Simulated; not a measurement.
# K3Cd2Os: a trial structure relaxed, part 2 of 4

Aim: relax a trial structure of K3Cd2Os and see where it ends.

DFT PBE, scalar-relativistic, plane waves, PAW. The steps go on from the part before.

## 3. A loose first relaxation

input.yaml

```yaml
crystal:
  lattice:
    - [3.12516332, 1.80431388, 4.55020316]
    - [-3.12516332, 1.80431388, 4.55020316]
    - [0.0, -3.60862777, 4.55020316]
  atoms:
    - { symbol: K, position: [0.0, 0.0, 0.5] }
    - { symbol: K, position: [0.0, 0.5, 0.0] }
    - { symbol: K, position: [0.5, 0.0, 0.0] }
    - { symbol: Cd, position: [0.37430349, 0.37430349, 0.37430349] }
    - { symbol: Cd, position: [0.62569651, 0.62569651, 0.62569651] }
    - { symbol: Os, position: [0.0, 0.0, 0.0] }
basis:
  ecutwfc: 420
kpoints:
  mp_grid: { grid: [3, 3, 3] }
hamiltonian:
  xc: pbe
scf:
  occupations: { method: gaussian, width: 0.1 }
  lower_state_search: "off"
output:
  forces: true
  stress: true
  eigenvalues: true
relax:
  adjacent_minimum: "off"
  f_tol: 0.04
  max_steps: 70
  cell: { stress_tol: 0.4 }
```

Launch:

```console
dft run input.yaml --threads 1 --pin off --max-ram 2560MiB --backend cpu --events-out ev --progress --plain --runs-dir out
```

What it wrote:

```text
Warning: RAYON_NUM_THREADS=1 ignored (pool sized by the plan → 1); use --threads N
Engine: dft, x86_64-unknown-linux-gnu
Pseudopotentials: kind: paw
Pseudopotential: K, paw, valence charge 9, recommended cutoff 420 eV (normal), K.paw
Pseudopotential: Cd, paw, valence charge 20, recommended cutoff 420 eV (normal), Cd.paw
Pseudopotential: Os, paw, valence charge 16, recommended cutoff 420 eV (normal), Os.paw
Functional definition: PBE
  parameter kappa = 0.804
  parameter beta = 0.06672455060314922
  exchange = pbe_x(kappa = kappa, mu = beta*pi^2/3)
  correlation = pbe_c(beta = beta)
Crystal: 6 atoms, lattice volume = 153.945 Å³
Basis set: ecut = 420 eV, 3015 PW (Γ), exchange–correlation on 80×80×80 points (8 copies of the dense FFT grid, shifted against one another)
Bands: 50, of which v1, the nominal top of the filled ones, is band 42 counted from 1 (41 counted from 0)
Symmetry: 12 space group operations
Space group: R-3m (ITA 166), of the structure as read, at distance tolerance 5.4e-5 Å
k-points: 6 of 27
Non-local potential: K, projectors of the file, l = 0: 3, l = 1: 2, l = 2: 2
Non-local potential: Cd, projectors of the file, l = 0: 3, l = 1: 2, l = 2: 2, l = 3: 1
Non-local potential: Os, projectors of the file, l = 0: 3, l = 1: 2, l = 2: 2, l = 3: 1
PAW form: soft (Blöchl's): semilocal exchange-correlation on the pseudo side does not see the compensation charge
PAW one-centre angular grid: K, 110 points (default); XC on 64 Gauss nodes
PAW one-centre angular grid: Cd, 590 points (default); XC on 64 Gauss nodes
PAW one-centre angular grid: Os, 590 points (default); XC on 64 Gauss nodes
Initial density: superposition of atomic densities (neutral atoms: chi_scale 0, normalization atom), corrected by the library's trained network
Initial wavefunctions: pseudopotential atomic-orbital guess
Functional: x = pbe(κ = 0.804, μ = 0.2195149727645171), c = pbe(β = 0.06672455060314922)
SCF iter   1: F=—  HF=-32499.916105 eV  |F-HF|=—  |Δ(HF+E_count)|=         —  Δρ=1.46e-2  dr2=8.85e-1  ethr=1.77e-3  ⟨swp⟩=7.3  Hψ=1107  notcnv=0
preconditioner: auto → Kerker (q_TF=auto, 2.461 Å⁻¹)  [metal: Δε(μ)=0.069 eV  Ē_g=11.180 eV  σ=0.100 eV  W_gap=0.36  n_scr=44 (ndim 8)  ℏωp=21.8 eV  f_vac=0.000  D(μ)=7.70/eV (n_scr^D=64)]
SCF iter   2: F=—  HF=-32499.868210 eV  |F-HF|=—  |Δ(HF+E_count)|=   4.79e-2  Δρ=8.67e-3  dr2=3.26e-1  ethr=1.07e-3  ⟨swp⟩=1.0  Hψ=348  notcnv=0
preconditioner: auto → Resta (q_TF=auto, 2.461 Å⁻¹)  ε∞=4.8  [insulator: Δε(μ)=0.122 eV  Ē_g=11.157 eV  σ=0.100 eV  W_gap=0.50  n_scr=44 (ndim 8)  ℏωp=21.8 eV  f_vac=0.000  D(μ)=7.33/eV (n_scr^D=58)  ε∞_Penn≈4.8]
SCF iter   3: F=—  HF=-32499.844580 eV  |F-HF|=—  |Δ(HF+E_count)|=   2.36e-2  Δρ=1.13e-3  dr2=3.15e-3  ethr=3.93e-4  ⟨swp⟩=1.7  Hψ=299  notcnv=0
SCF iter   4: F=—  HF=-32499.844533 eV  |F-HF|=—  |Δ(HF+E_count)|=   4.73e-5  Δρ=3.59e-4  dr2=2.06e-4  ethr=3.80e-6  ⟨swp⟩=2.0  Hψ=321  notcnv=0
SCF iter   5: F=—  HF=-32499.844539 eV  |F-HF|=—  |Δ(HF+E_count)|=   6.78e-6  Δρ=8.58e-5  dr2=1.60e-5  ethr=2.48e-7  ⟨swp⟩=2.8  Hψ=508  notcnv=0
SCF iter   6: F=—  HF=-32499.844561 eV  |F-HF|=—  |Δ(HF+E_count)|=   2.21e-5  Δρ=2.75e-5  dr2=1.74e-6  ethr=1.93e-8  ⟨swp⟩=2.2  Hψ=414  notcnv=0  defer=2
SCF iter   7: F=—  HF=-32499.844562 eV  |F-HF|=—  |Δ(HF+E_count)|=   2.75e-7  Δρ=1.66e-5  dr2=2.91e-7  ethr=2.10e-9  ⟨swp⟩=2.0  Hψ=520  notcnv=0  defer=3
SCF iter   8: F=-32499.844562 eV  HF=-32499.844562 eV  |F-HF|=3.44e-9  |Δ(HF+E_count)|=   8.21e-8  Δρ=2.31e-6  dr2=1.08e-8  ethr=1.20e-10  ⟨swp⟩=9.0  Hψ=1115  notcnv=0
SCF 1 converged in 8 iterations: F = -32499.844562 eV  dr2 = 1.08e-8
relax step   1: F+E_penalty+E_count = -32499.84456157 eV  Δ(F+E_penalty+E_count) = +0.000e0 eV  max|allowed force component| = 4.570e-1 eV/Å  Δτ_max = 0.0000 Å  P = +6.139 GPa  Ω = 153.945 Å³  (8 SCF iters, dr2 threshold 1.00e-7 eV, accepted)
Crystal: 6 atoms, lattice volume = 164.999 Å³
Basis set: ecut = 420 eV, 3195 PW (Γ), exchange–correlation on 80×80×80 points (8 copies of the dense FFT grid, shifted against one another)
Initial density: handed on by an earlier stage of this run
Initial wavefunctions: those handed on with the density
iter 1 solved again at ethr=2.75e-4 eV; its pass at ethr=3.10e-3 eV (dr2=2.28e-1 eV) is discarded
SCF iter   1: F=—  HF=-32500.360761 eV  |F-HF|=—  |Δ(HF+E_count)|=         —  Δρ=5.85e-3  dr2=2.29e-1  ethr=2.75e-4  ⟨swp⟩=1.0  Hψ=1337  notcnv=0
preconditioner: auto → Resta (q_TF=auto, 2.433 Å⁻¹)  ε∞=4.6  [insulator: Δε(μ)=0.167 eV  Ē_g=11.065 eV  σ=0.100 eV  W_gap=0.59  n_scr=44 (ndim 8)  ℏωp=21.0 eV  f_vac=0.000  D(μ)=7.64/eV (n_scr^D=64)  ε∞_Penn≈4.6]
SCF iter   2: F=—  HF=-32500.340671 eV  |F-HF|=—  |Δ(HF+E_count)|=   2.01e-2  Δρ=2.51e-3  dr2=4.19e-2  ethr=2.75e-4  ⟨swp⟩=1.0  Hψ=300  notcnv=0
SCF iter   3: F=—  HF=-32500.335507 eV  |F-HF|=—  |Δ(HF+E_count)|=   5.16e-3  Δρ=5.07e-4  dr2=6.27e-4  ethr=5.05e-5  ⟨swp⟩=1.7  Hψ=304  notcnv=0
SCF iter   4: F=—  HF=-32500.335531 eV  |F-HF|=—  |Δ(HF+E_count)|=   2.41e-5  Δρ=2.21e-4  dr2=8.46e-5  ethr=7.55e-7  ⟨swp⟩=2.0  Hψ=405  notcnv=0
SCF iter   5: F=—  HF=-32500.335531 eV  |F-HF|=—  |Δ(HF+E_count)|=   6.72e-8  Δρ=5.29e-5  dr2=6.31e-6  ethr=1.02e-7  ⟨swp⟩=2.5  Hψ=489  notcnv=0
SCF iter   6: F=—  HF=-32500.335532 eV  |F-HF|=—  |Δ(HF+E_count)|=   1.77e-6  Δρ=2.11e-5  dr2=7.00e-7  ethr=7.23e-10  ⟨swp⟩=7.3  Hψ=1320  notcnv=0
SCF iter   7: F=-32500.335532 eV  HF=-32500.335532 eV  |F-HF|=9.12e-8  |Δ(HF+E_count)|=   1.24e-8  Δρ=6.47e-6  dr2=1.44e-7  ethr=7.23e-10  ⟨swp⟩=3.8  Hψ=833  notcnv=0
SCF 2 converged in 7 iterations: F = -32500.335532 eV  dr2 = 1.44e-7
relax step   2: F+E_penalty+E_count = -32500.33553232 eV  Δ(F+E_penalty+E_count) = -4.910e-1 eV  max|allowed force component| = 1.240e-1 eV/Å  Δτ_max = 0.0517 Å  P = +3.137 GPa  Ω = 164.999 Å³  energy of the carried Pulay correction = -1.698e-3 eV  (7 SCF iters, dr2 threshold 6.00e-7 eV, accepted)
Crystal: 6 atoms, lattice volume = 175.611 Å³
Basis set: ecut = 420 eV, 3437 PW (Γ), exchange–correlation on 80×80×80 points (8 copies of the dense FFT grid, shifted against one another)
iter 1 solved again at ethr=1.83e-4 eV; its pass at ethr=3.10e-3 eV (dr2=1.52e-1 eV) is discarded
SCF iter   1: F=—  HF=-32500.572900 eV  |F-HF|=—  |Δ(HF+E_count)|=         —  Δρ=4.51e-3  dr2=1.52e-1  ethr=1.83e-4  ⟨swp⟩=1.0  Hψ=1336  notcnv=0
preconditioner: auto → Resta (q_TF=auto, 2.408 Å⁻¹)  ε∞=4.5  [insulator: Δε(μ)=0.151 eV  Ē_g=10.958 eV  σ=0.100 eV  W_gap=0.53  n_scr=50 (ndim 8)  ℏωp=20.4 eV  f_vac=0.000  D(μ)=7.60/eV (n_scr^D=58)  ε∞_Penn≈4.5]
SCF iter   2: F=—  HF=-32500.557150 eV  |F-HF|=—  |Δ(HF+E_count)|=   1.58e-2  Δρ=1.96e-3  dr2=2.78e-2  ethr=1.83e-4  ⟨swp⟩=1.0  Hψ=300  notcnv=0
SCF iter   3: F=—  HF=-32500.552885 eV  |F-HF|=—  |Δ(HF+E_count)|=   4.27e-3  Δρ=4.52e-4  dr2=5.51e-4  ethr=3.35e-5  ⟨swp⟩=2.0  Hψ=321  notcnv=0
SCF iter   4: F=—  HF=-32500.552814 eV  |F-HF|=—  |Δ(HF+E_count)|=   7.06e-5  Δρ=2.14e-4  dr2=8.13e-5  ethr=6.64e-7  ⟨swp⟩=2.0  Hψ=407  notcnv=0
SCF iter   5: F=—  HF=-32500.552812 eV  |F-HF|=—  |Δ(HF+E_count)|=   1.64e-6  Δρ=4.57e-5  dr2=4.38e-6  ethr=9.80e-8  ⟨swp⟩=2.0  Hψ=403  notcnv=0
SCF iter   6: F=-32500.552814 eV  HF=-32500.552814 eV  |F-HF|=1.41e-7  |Δ(HF+E_count)|=   1.57e-6  Δρ=1.74e-5  dr2=4.83e-7  ethr=7.23e-10  ⟨swp⟩=8.0  Hψ=1354  notcnv=0
SCF 3 converged in 6 iterations: F = -32500.552814 eV  dr2 = 4.83e-7
relax step   3: F+E_penalty+E_count = -32500.55281371 eV  Δ(F+E_penalty+E_count) = -2.173e-1 eV  max|allowed force component| = 3.128e-2 eV/Å  Δτ_max = 0.0091 Å  P = +1.068 GPa  Ω = 175.611 Å³  energy of the carried Pulay correction = -3.220e-3 eV  (6 SCF iters, dr2 threshold 6.00e-7 eV, accepted)
[... from here on, the SCF cycles and remarks between the steps are left out ...]
relax step   4: F+E_penalty+E_count = -32500.60369194 eV  Δ(F+E_penalty+E_count) = -5.088e-2 eV  max|allowed force component| = 7.311e-2 eV/Å  Δτ_max = 0.0271 Å  P = -0.013 GPa  Ω = 181.597 Å³  energy of the carried Pulay correction = -4.038e-3 eV  (6 SCF iters, dr2 threshold 6.00e-7 eV, accepted)
relax step   5: F+E_penalty+E_count = -32500.62259228 eV  Δ(F+E_penalty+E_count) = -1.890e-2 eV  max|allowed force component| = 6.574e-2 eV/Å  Δτ_max = 0.0479 Å  P = -0.254 GPa  Ω = 180.559 Å³  energy of the carried Pulay correction = -3.898e-3 eV  (7 SCF iters, dr2 threshold 4.29e-7 eV, accepted)
relax step   6: F+E_penalty+E_count = -32500.68574268 eV  Δ(F+E_penalty+E_count) = -6.315e-2 eV  max|allowed force component| = 2.724e-2 eV/Å  Δτ_max = 0.1787 Å  P = -0.581 GPa  Ω = 171.288 Å³  energy of the carried Pulay correction = -2.612e-3 eV  (8 SCF iters, dr2 threshold 4.25e-7 eV, accepted)
relax step   7: F+E_penalty+E_count = -32500.69170646 eV  Δ(F+E_penalty+E_count) = -5.964e-3 eV  max|allowed force component| = 7.815e-2 eV/Å  Δτ_max = 0.0390 Å  P = +0.255 GPa  Ω = 165.175 Å³  energy of the carried Pulay correction = -1.724e-3 eV  (6 SCF iters, dr2 threshold 6.00e-7 eV, accepted)
relax step   8: F+E_penalty+E_count = -32500.69527971 eV  Δ(F+E_penalty+E_count) = -3.573e-3 eV  max|allowed force component| = 1.565e-2 eV/Å  Δτ_max = 0.0145 Å  P = -0.054 GPa  Ω = 166.091 Å³  energy of the carried Pulay correction = -1.859e-3 eV  (6 SCF iters, dr2 threshold 6.00e-7 eV, accepted)
relax step   9: F+E_penalty+E_count = -32500.74067954 eV  Δ(F+E_penalty+E_count) = -4.540e-2 eV  max|allowed force component| = 1.402e-2 eV/Å  Δτ_max = 0.0000 Å  P = +0.444 GPa  Ω = 166.091 Å³  stress off target by 1.26e0 GPa  SCF on the basis re-selected at this cell (its energy is not comparable with the rows above)  (7 SCF iters)
relax step  10: F+E_penalty+E_count = -32500.74832451 eV  Δ(F+E_penalty+E_count) = -7.645e-3 eV  max|allowed force component| = 1.032e-1 eV/Å  Δτ_max = 0.0522 Å  P = -0.103 GPa  Ω = 168.893 Å³  energy of the carried Pulay correction = -4.281e-4 eV  (6 SCF iters, dr2 threshold 6.00e-7 eV, accepted)
relax step  11: F+E_penalty+E_count = -32500.75475937 eV  Δ(F+E_penalty+E_count) = -6.435e-3 eV  max|allowed force component| = 8.517e-3 eV/Å  Δτ_max = 0.0278 Å  P = -0.010 GPa  Ω = 167.030 Å³  energy of the carried Pulay correction = -1.365e-4 eV  (6 SCF iters, dr2 threshold 6.00e-7 eV, accepted)
iter 1 solved again at ethr=3.62e-6 eV; its pass at ethr=3.10e-3 eV (dr2=3.00e-3 eV) is discarded
SCF iter   1: F=—  HF=-32500.754721 eV  |F-HF|=—  |Δ(HF+E_count)|=         —  Δρ=7.49e-5  dr2=4.20e-7  ethr=3.62e-6  ⟨swp⟩=2.0  Hψ=1626  notcnv=0
eigensolver tolerance schedule: the retry pair's looser diagonalisation over-reported the residual by 7154.17 of it (diagonalisation noise at an unbounded share of the residual, at the tolerance the schedule requests for it); recorded, not acted on — ethr = c·dr2/N_el stays at c = 1.0e-1
preconditioner: auto → Resta (q_TF=auto, 2.428 Å⁻¹)  ε∞=4.6  [insulator: Δε(μ)=0.113 eV  Ē_g=11.101 eV  σ=0.100 eV  W_gap=0.54  n_scr=46 (ndim 8)  ℏωp=20.9 eV  f_vac=0.000  D(μ)=3.64/eV (n_scr^D=20)  ε∞_Penn≈4.6]
SCF iter   2: F=—  HF=-32500.754852 eV  |F-HF|=—  |Δ(HF+E_count)|=   1.31e-4  Δρ=3.79e-5  dr2=1.20e-7  ethr=5.05e-10  ⟨swp⟩=2.8  Hψ=589  notcnv=0
SCF iter   3: F=—  HF=-32500.754877 eV  |F-HF|=—  |Δ(HF+E_count)|=   2.49e-5  Δρ=2.75e-6  dr2=5.23e-9  ethr=1.44e-10  ⟨swp⟩=2.0  Hψ=442  notcnv=0
iter 4 did not close the SCF: its close was put off for the readings that it lacked (scf_convergence_deferred on its scf_iter line)
SCF iter   4: F=-32500.754877 eV  HF=-32500.754877 eV  |F-HF|=8.59e-10  |Δ(HF+E_count)|=   6.52e-8  Δρ=6.61e-7  dr2=8.32e-10  ethr=6.30e-12  ⟨swp⟩=2.0  Hψ=513  notcnv=0
iter 5 did not close the SCF: its close was put off for the readings that it lacked (scf_convergence_deferred on its scf_iter line)
SCF iter   5: F=-32500.754877 eV  HF=-32500.754877 eV  |F-HF|=7.28e-11  |Δ(HF+E_count)|=   1.10e-9  Δρ=2.91e-7  dr2=1.73e-10  ethr=1.00e-12  ⟨swp⟩=3.0  Hψ=504  notcnv=0
SCF iter   6: F=-32500.754877 eV  HF=-32500.754877 eV  |F-HF|=7.28e-12  |Δ(HF+E_count)|=    0.00e0  Δρ=1.31e-7  dr2=2.30e-11  ethr=1.00e-12  ⟨swp⟩=2.5  Hψ=894  notcnv=0
SCF 12 converged in 6 iterations: F = -32500.754877 eV  dr2 = 2.30e-11
relax step  12: F+E_penalty+E_count = -32500.75487719 eV  Δ(F+E_penalty+E_count) = -1.178e-4 eV  max|allowed force component| = 8.499e-3 eV/Å  Δτ_max = 0.0000 Å  P = -0.011 GPa  Ω = 167.030 Å³  stress off target by 5.29e-2 GPa  SCF on the basis re-selected at this cell (its energy is not comparable with the rows above)  (6 SCF iters)
basis re-selected at this cell: Δ(F+E_penalty+E_count) = -1.178e-4 eV, ΔP = -0.001 GPa vs the last step (what re-selecting the basis moved, of the pressure what is left beyond the Pulay correction that the steps carried, after the strain that the cell walked since its last selection, with what the two solves' SCF thresholds leave and, on support functions, any second-order correction that the steps lacked; it is no measure of the basis error at this ecutwfc). This SCF's stress stands 5.29e-2 GPa from its target on what of the cell is left free (relax.cell.stress_tol is 4.00e-1 GPa) and its largest allowed force component is 8.50e-3 eV/Å (relax.f_tol is 4.00e-2 eV/Å): within both
SCF converged after 6 iterations
Free energy (F): -32500.754877 eV
Harris-Foulkes:  -32500.754877 eV  (|F-HF|=7.28e-12)
Internal energy: -32500.736660 eV  (E = F + TS)
E sigma→0 (E₀):  -32500.745768 eV
Entropy (-TS):   -0.018218 eV (-3.036 meV/atom)
Fermi energy:    8.999591 eV
--- Per-component energies (eV) ---
  E_band       = -1517.033873
  E_kinetic    = 2338.229241
  E_local      = -10776.087601  (includes V_loc(G=0)·N_el)
  E_nonlocal   = 102.366834
  E_hartree    = 4706.030978
  E_xc         = -1022.799482
  E_vxc        = -1217.922668  (∫ρ·V_xc dr)
  E_paw        = -19522.905503  (= ΣΔE_a)
  E_vpaw       = -1375.681244  (= ΣTr[D̂ρ^β])
  E_aug_tail   = -0.000053  (compensation charges beyond the density's cutoff)
  E_ewald      = -8325.571074
  E_smearing   = -0.018218  (= −TS)
  E_closure    = -0.000000  (closes the sum)
  Σ components = -32500.754877   (vs F -32500.754877, Δ=0.00e0)
--- Forces (eV/Å), atoms counted from 1 ---
  atom   1  K      0.00000000     0.00000000    -0.00000000
  atom   2  K      0.00000000     0.00000000     0.00000000
  atom   3  K      0.00000000     0.00000000    -0.00000000
  atom   4  Cd     0.00000000    -0.00000000     0.00849869
  atom   5  Cd    -0.00000000     0.00000000    -0.00849869
  atom   6  Os    -0.00000000     0.00000000    -0.00000000
  max |Σ_I F_I| component: 3.47e-18 eV/Å
--- Stress (GPa, compression-positive) ---
       -0.042476       0.000000       0.000000
        0.000000      -0.042476      -0.000000
        0.000000      -0.000000       0.052931
  P = ⅓ Tr σ = -0.0107 GPa (-0.107 kbar)
--- Band table (eV; the first three rows and the last of 6) ---
  k-point 0: bands = ["-93.5082", "-93.5080", "-75.4500", "-54.6227", "-54.6226", "-54.5261", "-54.5261", "-54.5235", "-54.5235", "-35.0078", "-35.0078", "-34.6877", "-23.1550", "-22.7346", "-22.7346", "-7.9836", "-7.0193", "-7.0193", "-6.4628", "-6.0612", "-6.0612", "-5.8029", "-5.6644", "-5.6644", "0.4944", "0.5588", "0.5588", "0.5781", "0.5781", "0.6219", "0.7360", "0.7360", "0.7733", "0.7733", "3.5034", "7.5094", "7.7574", "7.7574", "8.4254", "8.4254", "8.6443", "8.8645", "9.8641", "10.2834", "11.2813", "11.2813", "11.3412", "11.3434", "11.3434", "12.6349"]
  k-point 1: bands = ["-93.5081", "-93.5080", "-75.4500", "-54.6227", "-54.6226", "-54.5262", "-54.5256", "-54.5240", "-54.5234", "-35.0079", "-35.0079", "-34.6877", "-23.0700", "-22.8278", "-22.7354", "-7.6357", "-6.9421", "-6.7305", "-6.3800", "-6.2628", "-6.1249", "-6.1095", "-6.0422", "-5.6996", "0.4958", "0.5306", "0.5452", "0.5834", "0.5931", "0.6551", "0.6690", "0.6871", "0.8086", "0.8313", "4.2934", "6.2436", "7.4590", "8.1926", "8.3249", "8.4509", "8.5597", "9.3621", "9.5774", "9.8372", "10.2471", "11.5529", "12.1155", "12.3149", "12.7248", "12.8950"]
  k-point 2: bands = ["-93.5081", "-93.5080", "-75.4500", "-54.6227", "-54.6226", "-54.5262", "-54.5256", "-54.5240", "-54.5234", "-35.0079", "-35.0079", "-34.6877", "-23.0696", "-22.8279", "-22.7352", "-7.6388", "-6.9414", "-6.7304", "-6.3901", "-6.2630", "-6.1251", "-6.1055", "-6.0451", "-5.7006", "0.4938", "0.5230", "0.5553", "0.5806", "0.5888", "0.6546", "0.6689", "0.6837", "0.8112", "0.8304", "4.4336", "6.3306", "7.7259", "8.0344", "8.1658", "8.6070", "8.6272", "9.0859", "9.4018", "9.8589", "10.3431", "11.1271", "11.9914", "12.1047", "12.9201", "13.1991"]
  k-point 5: bands = ["-93.5081", "-93.5080", "-75.4500", "-54.6227", "-54.6226", "-54.5262", "-54.5256", "-54.5240", "-54.5234", "-35.0079", "-35.0079", "-34.6877", "-23.0692", "-22.8279", "-22.7352", "-7.6404", "-6.9429", "-6.7307", "-6.4016", "-6.2613", "-6.1251", "-6.1054", "-6.0445", "-5.7006", "0.5028", "0.5197", "0.5477", "0.5793", "0.5923", "0.6518", "0.6586", "0.6863", "0.8105", "0.8309", "4.7593", "6.1154", "7.5171", "8.0327", "8.2556", "8.6919", "8.7166", "8.9731", "9.3483", "9.7432", "10.6914", "11.0660", "11.7384", "12.2436", "12.6661", "13.2437"]
--- Relaxed structure (10 steps of the walk, 10 accepted, 2 SCFs on fresh bases) ---
  F+E_penalty+E_count = -32500.75487719 eV   max|allowed force component| = 8.499e-3 eV/Å   (the final SCF, on the basis selected at the relaxed cell)
  cell:  # Å, volume = 167.0305 Å³
    - [2.9450751084673414, 1.70033990462104, 5.559199937298403]
    - [-2.9450751084673414, 1.70033990462104, 5.559199937298403]
    - [-7.815043996142122e-35, -3.4006798153508178, 5.559199935429981]
  atoms:
    - { symbol: K, position: [0.0, 0.0, 0.5] }
    - { symbol: K, position: [-2.7755575615628914e-17, 0.5, -2.7755575615628914e-17] }
    - { symbol: K, position: [0.5, -2.7755575615628914e-17, -2.7755575615628914e-17] }
    - { symbol: Cd, position: [0.3565912223155034, 0.3565912223155034, 0.35659122231550333] }
    - { symbol: Cd, position: [0.6434087776844968, 0.6434087776844968, 0.6434087776844967] }
    - { symbol: Os, position: [-2.7534063817012747e-19, -2.7534063817012747e-19, -2.7534063941154122e-19] }
```

It took 22 s on 1 thread of Intel Xeon Platinum 8488C (Sapphire Rapids), shared host; peak memory 0.51 GiB.

Step by step:

```csv
step,energy from step 1 (eV/cell),largest force component (eV/Å),pressure (GPa),volume (Å³)
1,0.0000,0.4570,6.14,153.95
2,-0.4910,0.1240,3.14,165.00
3,-0.7083,0.0313,1.07,175.61
4,-0.7591,0.0731,-0.01,181.60
5,-0.7780,0.0657,-0.25,180.56
6,-0.8412,0.0272,-0.58,171.29
7,-0.8471,0.0782,0.26,165.17
8,-0.8507,0.0157,-0.05,166.09
9,-0.8961,0.0140,0.44,166.09
10,-0.9038,0.1032,-0.10,168.89
11,-0.9102,0.0085,-0.01,167.03
12,-0.9103,0.0085,-0.01,167.03
```

Step 1 is the start. Steps 9, 12 each repeat the geometry before them on a plane-wave basis chosen anew, so the energy can jump there without any move.

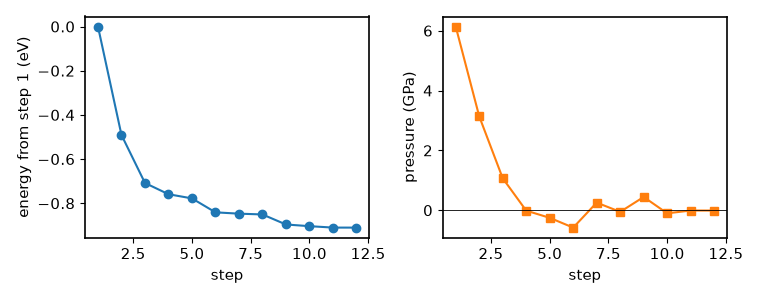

Energy and pressure along the relaxation.

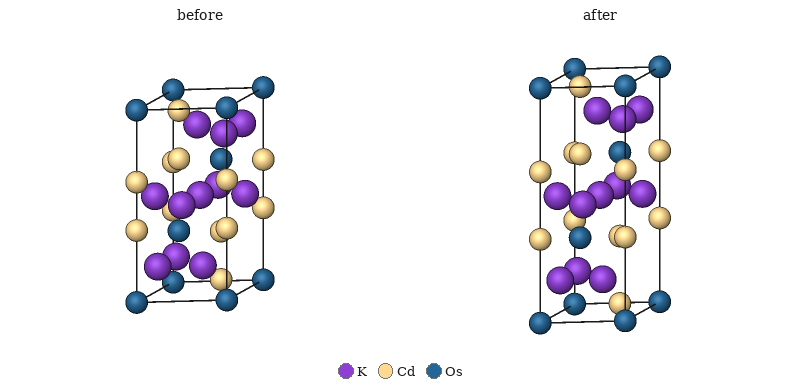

The structure before (left) and after (right) the relaxation, drawn at the same scale.

Lengths and angles in the start's conventional setting:

|  | before | after | change |
| --- | --- | --- | --- |
| a (Å) | 6.250 | 5.890 | -5.8 % |
| b (Å) | 6.250 | 5.890 | -5.8 % |
| c (Å) | 13.651 | 16.678 | +22.2 % |
| volume (Å³/atom) | 25.66 | 27.84 | +8.5 % |
| shortest distance (Å) | 2.904 | 2.945 | +1.4 % |
| space group (0.01 Å) | R-3m | R-3m | same |

Forces and stress were held to the start's 12 operations: a distortion of lower symmetry was not tested.

[end of part 2 of 4]
